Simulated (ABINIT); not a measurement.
# PbS (R3m): G0W0 with ABINIT, start to end, part 3 of 3

How does a plane-wave GW calculation on PbS (R3m) run from the first input to the gap?

ABINIT 10.8.3; LDA and many-body steps on it, plane waves. Known limits of the many-body steps: not at the basis limit; model gap, bands may invert with spin-orbit coupling; mesh may overstate the screening; no spin-orbit coupling; coarse k mesh.

So far. Step 4 (Empty states on the mesh, 4×4×4 mesh, 86 bands): On this mesh the gap is 0.328 eV. Step 5 (Screening, 4×4×4 mesh, 78 bands, screening to 130.6 eV): Local fields lower ε∞ by 8 %. On a Γ-centred mesh this coarse the value itself is usually too large, while a short band sum pulls it down.

### 6. Self-energy, 4×4×4 mesh, 78 bands, screening to 130.6 eV

The self-energy is evaluated for the states that the input lists, and the levels follow from it, in one-shot runs by the linearised quasiparticle equation.

This step: G0W0 on LDA, plane waves, norm-conserving pseudopotentials.

File run.abi:

```
acell 3*1.0 Angstrom
rprim 
  2.112661705785 1.219745804520 3.451916251808
  -2.112661705785 1.219745804520 3.451916251808
  0.000000000000 -2.439491609106 3.451916251784
ntypat 2
znucl 82 16
natom 2
typat 1 2
xred 
  0.980565780000 0.980565780000 0.980565780000
  0.475035550000 0.475035550000 0.475035550000
pp_dirpath "pseudos"
pseudos "Pb.upf, S.upf"
ecut 32
ngkpt 4 4 4
nshiftk 1
shiftk 0 0 0
kptopt 1
chksymbreak 0
istwfk *1
occopt 1
irdwfk 1
optdriver 4
nband 78
gwcalctyp 0
ecutsigx 32
symsigma 1
nkptgw 2
kptgw 
  0.5000000000 0.0000000000 0.0000000000
  0.0000000000 0.0000000000 0.0000000000
bdgw 
  13 16
  12 17
ecuteps 4.8
irdscr 1
ppmodel 1
indata_prefix "in"
outdata_prefix "out"
tmpdata_prefix "tmp"
```

Command:

```sh
$ OMP_NUM_THREADS=1 mpirun -n 4 abinit run.abi > log
```

Numbers of over 12 decimals in the logs are rounded to 6 here.

Log:

```text
.Version 10.8.3 of ABINIT. v10.8.2 released Aug 2026.

 Symmetries : space group R3 m (#160); Bravais hR (rhombohedral)
[... echo of the input left out ...]
== DATASET  1 ==================================================================
-   mpi_nproc: 4, omp_nthreads: 1 (-1 if OMP is not activated)

--- !DatasetInfo
iteration_state: {dtset: 1, }
dimensions: {natom: 2, nkpt: 13, mband: 78, nsppol: 1, nspinor: 1, nspden: 1, mpw: 3138, }
cutoff_energies: {ecut:  32.0, pawecutdg:  -1.0, }
electrons: {nelect:   2.80000000E+01, charge:   0.00000000E+00, occopt:   1.00000000E+00, tsmear:   1.00000000E-02, }

 SIGMA: Calculation of the GW corrections

 Based on a program developped by R.W. Godby, V. Olevano, G. Onida, and L. Reining.
 Incorporated in ABINIT by V. Olevano, G.-M. Rignanese, and M. Torrent.
.Using double precision arithmetic ; gwpc =  8

[... cell and pseudopotentials left out ...]
--------------------------------------------------------------------------------

 ==== K-mesh for the wavefunctions ====
 Number of points in the irreducible wedge :    13
[... list of points left out ...]
 Together with  6 symmetry operations and time-reversal symmetry
 yields    64 points in the full Brillouin Zone.

 ==== Q-mesh for screening function ====
 Number of points in the irreducible wedge :    13
[... list of points left out ...]
 Together with  6 symmetry operations and time-reversal symmetry
 yields    64 points in the full Brillouin Zone.

 vcoul_init : cutoff-mode = AUXILIARY_FUNCTION
 q-points for optical limit:   1
     1)      0.000010    0.000020    0.000030
 setmesh: FFT mesh size selected  =    45x   45x   45
          total number of points  =        91125

 Number of electrons calculated from density =   28.0000; Expected =   28.0000
 average of density, n =  0.077741
 r_s =    1.4535
 omega_plasma =   26.8956 [eV]

 === KS Band Gaps ===
  >>>> For spin  1
   Minimum direct gap =   0.3282 [eV], located at k-point      :   0.5000  0.0000  0.0000
   Fundamental gap    =   0.3282 [eV], Top of valence bands at :   0.5000  0.0000  0.0000
                                       Bottom of conduction at :   0.5000  0.0000  0.0000
 SIGMA fundamental parameters:
 PLASMON POLE MODEL  1
 number of plane-waves for SigmaX                 3119
 number of plane-waves for SigmaC and W            169
 number of plane-waves for wavefunctions          3119
 number of bands                                    78
 number of independent spin polarizations            1
 number of spinorial components                      1
 number of k-points in IBZ                          13
 number of q-points in IBZ                          13
 number of symmetry operations                       6
 number of k-points in BZ                           64
 number of q-points in BZ                           64
 number of frequencies for dSigma/dE                 9
 frequency step for dSigma/dE [eV]                0.25
 number of omega for Sigma on real axis              0
 max omega for Sigma on real axis  [eV]           0.00
 zcut for avoiding poles [eV]                     0.10

 EPSILON^-1 parameters (SCR file):
 dimension of the eps^-1 matrix on file            169
 dimension of the eps^-1 matrix used               169
 number of plane-waves for wavefunctions          3119
 number of bands                                    78
 number of q-points in IBZ                          13
 number of frequencies                               2
 number of real frequencies                          1
 number of imag frequencies                          1

 matrix elements of self-energy operator (all in [eV])

 Perturbative Calculation

--- !SelfEnergy_ee
iteration_state: {dtset: 1, }
kpoint     : [   0.500,    0.000,    0.000, ]
spin       : 1
KS_gap     :    0.328
QP_gap     :    0.695
Delta_QP_KS:    0.367
data: !SigmaeeData |
     Band     E0 <VxcDFT>   SigX SigC(E0)      Z dSigC/dE  Sig(E)    E-E0       E
       13   4.829 -12.887 -15.724   2.341   0.765  -0.306 -13.267  -0.380   4.449
       14   6.439 -13.791 -15.041   1.157   0.781  -0.280 -13.863  -0.072   6.366
       15   6.767 -10.406  -6.767  -3.272   0.804  -0.244 -10.111   0.295   7.062
       16   8.376 -11.315  -7.216  -3.458   0.805  -0.243 -10.799   0.516   8.893

--- !SelfEnergy_ee
iteration_state: {dtset: 1, }
kpoint     : [   0.000,    0.000,    0.000, ]
spin       : 1
KS_gap     :    7.008
QP_gap     :    8.014
Delta_QP_KS:    1.007
data: !SigmaeeData |
     Band     E0 <VxcDFT>   SigX SigC(E0)      Z dSigC/dE  Sig(E)    E-E0       E
       12   4.444 -12.574 -15.513   2.491   0.763  -0.310 -12.915  -0.341   4.102
       13   4.444 -12.574 -15.513   2.491   0.763  -0.310 -12.915  -0.341   4.102
       14   4.447 -12.567 -15.502   2.488   0.763  -0.310 -12.908  -0.341   4.107
       15  11.455 -12.341  -7.023  -4.469   0.784  -0.275 -11.675   0.666  12.121
       16  11.479 -12.365  -7.031  -4.476   0.784  -0.276 -11.692   0.673  12.152
       17  11.479 -12.365  -7.031  -4.476   0.784  -0.276 -11.692   0.673  12.152

== END DATASET(S) ==============================================================
================================================================================

 -outvars: echo values of variables after computation  --------
           etotal      0.0000000000E+00
            nband          78
             nkpt          13
          spgroup         160
 [... the other variables as echoed above ...]

 Calculation completed.
```

Elapsed: 8.8 s, on 4 MPI ranks of Arm Neoverse V1, shared host; peak memory 0.83 GiB.

Numbers from this step:

* G0W0 gap on the points computed: 0.6960 eV
* starting gap on the mesh: 0.3282 eV
* k of the valence top: 0.5, 0, 0
* k of the conduction bottom: 0.5, 0, 0
* Z at the valence top: 0.781
* Z at the conduction bottom: 0.804
* least direct G0W0 gap on the computed points: 0.6960 eV

The gap on the mesh goes from 0.33 eV to 0.70 eV, a correction of +0.37 eV.

Limits: finite bands, cutoff and mesh; model gap, bands may invert with spin-orbit coupling; no spin-orbit coupling; coarse k mesh. v1 is the top filled band, c1 the lowest empty one. The levels before and after the correction (eV, zero at the valence-band top of each column):

|  | conduction bottom | valence top |
| --- | --- | --- |
| Kohn-Sham | 0.33 | 0.00 |
| G0W0 | 0.70 | 0.00 |

|  | level | energy (eV) |
| --- | --- | --- |
| Kohn-Sham | (0.5 0 0) v2 | -1.609 |
| Kohn-Sham | (0.5 0 0) v1 | 0.000 |
| Kohn-Sham | (0.5 0 0) c1 | 0.328 |
| Kohn-Sham | (0.5 0 0) c2 | 1.938 |
| G0W0 | (0.5 0 0) v2 | -1.917 |
| G0W0 | (0.5 0 0) v1 | 0.000 |
| G0W0 | (0.5 0 0) c1 | 0.696 |
| G0W0 | (0.5 0 0) c2 | 2.527 |

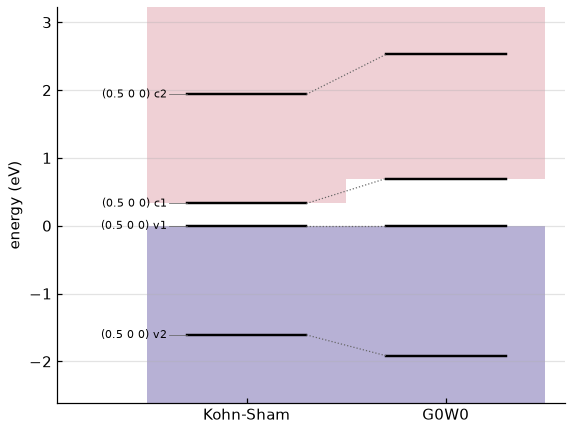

Levels before and after the correction. Shaded: valence and conduction bands.

### 7. Where the time went

Times are wall times on 4 MPI ranks of Arm Neoverse V1, shared host, good to a factor of about two.

| step | time | share | memory (GiB) |
| --- | --- | --- | --- |
| ground state | 23 s | 12 % | 0.33 |
| bands along the symmetry lines | 24 s | 12 % | 0.31 |
| empty states on the mesh | 98 s | 50 % | 2.3 |
| screening | 41 s | 21 % | 0.84 |
| self-energy | 8.8 s | 4 % | 0.83 |

### 8. Results

```json
{
 "LDA gap": "0.33 eV, direct",
 "G0W0 gap on the mesh": "0.70 eV",
 "GW settings": "4×4×4 mesh, 78 bands, screening to 130.6 eV, Godby-Needs plasmon pole",
 "known limits": "not at the basis limit; model gap, bands may invert with spin-orbit coupling; mesh may overstate the screening; no spin-orbit coupling; coarse k mesh"
}
```

**Reading.** G0W0 moves the gap on the mesh from 0.33 eV to 0.70 eV (+0.37 eV), with Z of 0.78 and 0.80 at the edges. Local fields lower the RPA ε∞ on this mesh from 77.59 to 71.22; a Γ-centred mesh this coarse tends to raise both, most where the direct gap is narrow, while a short band sum lowers them. Only 2 of the mesh's irreducible points were corrected, so a valley elsewhere could overtake. The dearest step here is «empty states on the mesh». Bands and cutoff are finite, so the gap is not at the basis limit. The miss can reach some tenths of an eV and take either sign; the mesh is an error of its own. In the G0W0 run levels were corrected at 2 k points alone, so a gap called «on the mesh» is the least over those, and an edge elsewhere would be missed. The 4×4×4 mesh is coarse for this cell, which bears on the long-range parts of exchange and screening. Where an edge is built on 6p states of lead, bismuth or thallium, scalar-relativistic gaps usually stand too wide, by a few tenths to over one eV. With atoms this heavy and so narrow a gap, spin-orbit coupling can invert the bands. These scalar-relativistic gaps are then model values, not to be set against experiment, and a spin-orbit change taken from DFT can't simply be added. The RPA ε∞ on this mesh reaches over 25; with a narrow direct gap a coarse mesh can overstate it, and the correction is then too small.

[Paths, hosts, dates, memory and timing lines, banners, echoed tables and standing remarks are left out of the program output.]

[Logs are printed without paths, hosts, clocks, repeated set-up lines and the standing remarks that a program may print on its own settings, such as how far it seeks lower states.]

[Runs of the session that timed out or met a known fault of the program may be left out.]

[Hosts, paths, dates, database ids (printed as entryN), source tags and the programs' standing remarks are cut or masked in the printed files.]

[G0W0 gaps are taken among the corrected bands and points alone; a level outside them can change the order at an edge.]

[Where the unnamed code stands beside ABINIT at settings called matched, ABINIT's density can come from a denser mesh and the files from another edition; pairs whose starting gaps differed by over 0.03 eV were left out, so agreement reads better than it is.]
